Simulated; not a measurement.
# EuGa₄: which moments are parallel?

EuGa₄, tetragonal, space group I4/mmm (No. 139). Collinear spins, LDA+U. Arrows show the moments; their direction in space is only a way to draw them. Other atoms are drawn small. Thin lines mark a cell that repeats in the calculation.

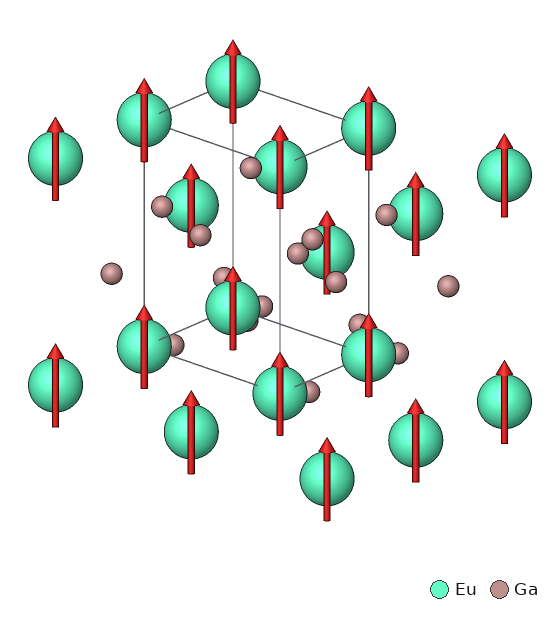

The Eu atoms carry 6.95 μB each, as the program attributes them to the atoms. The cell that ran holds one such atom, so the moments of all Eu atoms are parallel by construction. Whether this order is the lowest in energy takes runs of other orders to tell.

Run time: 74 s on 4 threads of Arm Neoverse V1, shared host (SCF, LDA+U, spin-polarised, EuGa4, 5 atoms, k-mesh 12×12×12, cutoff 420 eV).
